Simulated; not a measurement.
# Cl_O in SrO (Fm-3m): charge-transition levels and formation energies, part 2 of 2

Aim: at which Fermi levels does Cl_O in SrO (Fm-3m) change its charge? The model is a cell of 54 host atoms with 1 O taken out and 1 Cl put in.

Place-levels on r2SCAN runs: charge-transition levels and formation energies with image-charge correction and potential alignment at the atomic sites; PAW set soft_1.

So far: Set-up; Charge states; Placing the levels, r2SCAN.

## (3) Placing the levels, r2SCAN (continued)

Levels between the charges placed, in eV above the valence top:

|  | gap (eV) | (+1/0) | (0/−1) |
| --- | --- | --- | --- |
| r2SCAN | 3.80 | 3.84 | 3.86 |

Corrections by state:

| charge | moment (μB) | image terms and alignment (eV) | band filling (eV) | ε used | over the lowest of its charge, as the program ranks them, band filling apart (eV) |
| --- | --- | --- | --- | --- | --- |
| +1 | 0.0 | 0.271 | - | 21.43 | 0.000 |
| 0 | 1.0 | 0.000 | -0.047 | - | 0.000 |
| −1 | 0.0 | -0.113 | -0.230 | 21.43 | 0.000 |
| −1 | 2.0 | -0.111 | - | 21.43 | 0.347 |

The charged structures listed were also run neutral, and place-levels reads from each pair, by the potential or the spins, how wide the charge is by which they differ; that can be the carrier of either run.

```
charge  rms radius (Å)  spread where it is widest against the cell (Å)  wide from (Å)  reading
    +1             6.8                                            3.91           1.55     wide
    −1             6.6                                            3.81           1.55     wide
```

The neutral runs of these pairs need not share the spin of the lowest neutral state, and very wide values only mean spread over the cell.

From the program's caveats on the states, each cut to its opening words:

- charge +1: how wide its charge is, is not read beside other atoms or cores, and a band state would take no correction
- charge +1, 0 (1 μB), −1, −1 (2 μB): its alignment with the host at atomic sites is doubtful: the cell is too small to show whether the defect's potential has decayed: take a larger one
- charge 0 (1 μB): a band-filling correction moves a carrier to the host's band edge, which changes its energy by -0.047 eV
- charge 0 (1 μB): its moments are held at its close (magnetization.spin_locking), by a field of 0.086 eV a Bohr magneton, and its energy and levels are of the state that this [...]
- charge 0 (1 μB), −1 (2 μB): flagged: stability check not made
- charge −1: it parts from the run at its places by a charge that spreads by about 3.8 Å along one vector (1.5 Å or more is wide), by its potential at epsilon 3.86, taken [...]
- charge −1: a band-filling correction moves a carrier to the host's band edge, which changes its energy by -0.230 eV
- charge −1: the host's ions (past the first shell or, of a walk that freed a part, those that it held) aren't shown at rest: they stand up to 0.043 Å off their sites, 0.16 [...]
- charge −1 (2 μB): it parts from the run at its places by a charge that spreads by about 3.4 Å along one vector (1.5 Å or more is wide), by its potential at epsilon 3.86, taken [...]
- charge −1 (2 μB): its moments are held at its close (magnetization.spin_locking), by a field of 0.290 eV a Bohr magneton, and its energy and levels are of the state that this [...]

Chemical potentials of the elements' reference phases, run alike. Formation energies (elemental references), with the Fermi level at the valence top and at the conduction bottom (gap 3.80 eV):

```csv
charge,at valence top (eV),at conduction bottom (eV),correction included (eV)
+1,-0.31,3.49,0.27
0,3.53,3.53,-0.05
−1,7.38,3.59,-0.34
```

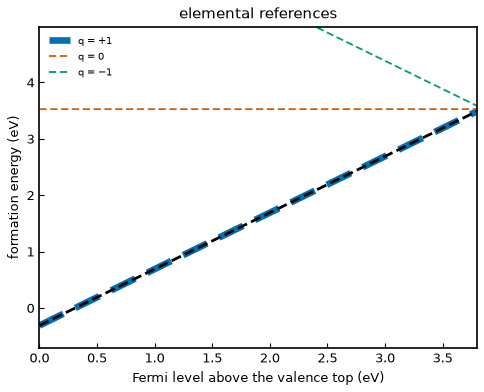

Formation energy against Fermi level; the thick line follows the lowest charge state.

The charge transition levels (eV, zero at the valence-band top of the host):

```csv
,conduction bottom,valence top
Cl_O,3.80,0.00
```

```
       level  energy (eV)
Cl_O  (+1/0)         3.84
Cl_O  (0/−1)         3.86
```

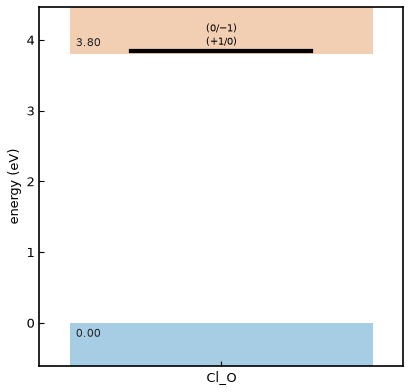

Charge transition levels. Shaded: valence and conduction bands.

## (4) The same at the relaxations' own k-points

The relaxations' own energies give the levels at their sampling, for comparison.

Input file levels.relax_mesh.yaml:

```yaml
host:
  run: host.relax.run
  levels_from: { run: edges.relax.run }
states: [qm1.relax.run, q0_M1.relax.run, qp1.relax.run, qm1_M2.relax.run]
chemical_potentials:
  O:
    energy: -565.989614
    dataset: <sha256 of the dataset>
  Cl:
    energy: -1083.515636
    dataset: "<sha256 of the dataset>"
```

The run is started by

```console
dft place-levels levels.relax_mesh.yaml -- --threads 4 --pin off --max-ram 15073MiB
```

The log of the run:

```text
[...]
formation energy of charge +1: -0.311 eV with the Fermi level at the valence edge
formation energy of charge 0: +3.535 eV with the Fermi level at the valence edge
formation energy of charge -1: +7.414 eV with the Fermi level at the valence edge
  edges by r2scan of host.levels_from (edges.relax.run), its mesh sampled to repeats of 32.84 Å (the valence edge +0.075 eV and the conduction edge -0.477 eV from those of the host's own run), gap 3.799 eV; the host is sampled to repeats of 10.95 Å
[... the lines on each state left out ...]
```

The job ended after 0.19 s (4 threads of Arm Neoverse V1, shared host).

Levels between neighbouring charges, in eV above the valence top:

```
                        gap (eV)  (+1/0)  (0/−1)
one point at (¼, ¼, ¼)      3.80    3.85    3.88
  a 2×2×2 shifted mesh      3.80    3.84    3.86
```

Going from one point at (¼, ¼, ¼) to a 2×2×2 shifted mesh moves formation energies against the elements by up to 0.03 eV; band-filling terms, which differ between samplings, are in these energies.

## (5) What came out

```json
{"gap of the host": "3.80 eV (r2SCAN)", "level (plus 1/0)": "3.84 eV above the valence top, past the conduction bottom (3.88 eV above the valence top without the band-filling term)", "level (0/minus 1)": "3.86 eV above the valence top, past the conduction bottom (4.04 eV above the valence top without the band-filling term)", "lowest of the charges placed, just above the valence top (0.02 eV)": "+1", "lowest of the charges placed, just below the conduction bottom (0.02 eV)": "+1", "lowest formation energy at mid-gap of the charges run, elemental references": "1.59 eV"}
```

What this shows: Of the charges placed (−1, 0 and +1), +1 is the lowest from 0.02 eV above the valence top to 0.02 eV below the conduction bottom, a gap of 3.80 eV. Charges above +1 were not placed, so these runs say nothing of levels that involve them. States placed: +1 at 0 μB; 0 at 1 μB; −1 at 0 μB and 2 μB. Other spin states or structures, where not listed, weren't placed. The program finds carriers beyond a band edge of the host and adds a band-filling term at charge −1 (-0.23 eV) and 0 (-0.05 eV); steps to such a charge show no bound level, and a defect level inside a band would be read the same way. Cl is taken at its element; compounds, which aren't counted here, bound the chemical potentials and would shift these formation energies. Going from one point at (¼, ¼, ¼) to a 2×2×2 shifted mesh moves formation energies against the elements by up to 0.03 eV; band-filling terms, which differ between samplings, are in these energies. The program doubts the alignment of potentials for at least one state, a sign that the cell is small. Keep in mind: r2SCAN makes the gap too small and tends to spread out bound carriers; where a gas molecule sets a chemical potential or the host's formation energy, its binding is uncorrected; force components of up to 0.12 eV/Å remain in a run at the final settings.

[Logs are printed without paths, hosts, clocks, repeated set-up lines and the standing remarks that a program may print on its own settings, such as how far it seeks lower states.]

[Hosts, paths, dates, database ids (printed as entryN), source tags and the programs' standing remarks are cut or masked in the printed files.]

[Where a table of states has a column of steps, it counts the stored structures, which are thinned; the runs took as many ionic steps or more.]

[A defect's name tells the site on which it was built; relaxed atoms can leave that site.]

[For some hosts the program warned that the k-mesh of the response run may be too coarse for force constants and the static dielectric constant; such warnings are not shown here.]
